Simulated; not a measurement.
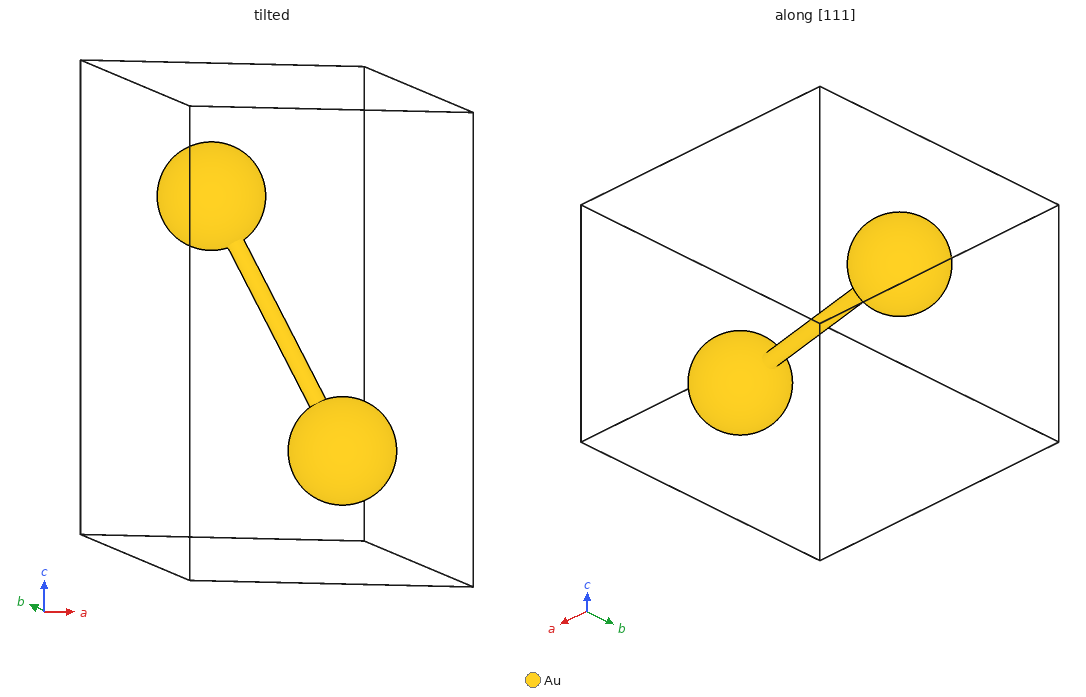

An orthographic ball-and-stick view of the structure, slightly off an axis and along [111]. The wireframe shows the conventional unit cell.

The element is gold. It belongs to space group P6_3/mmc (No. 194) and has a primitive hexagonal lattice. Its structure type: hexagonal close-packed (Mg type). The cell holds two atoms. The neighbours of Au are twelve Au in an anticuboctahedral arrangement. The bonds build a three-dimensional framework.

Starting structure: a structure as deposited in the Crystallography Open Database. The cell was then strained or its atoms displaced on purpose. The program was used for an electronic-structure calculation on it.

At this level of theory the cell isn't at rest (stretched, at -19 GPa), so its distances can differ from those at equilibrium, the more so the softer the solid.

The LDA single point behind this (2 atoms in its input) took 6.2 s on one thread (processor not recorded). The program was a development build.
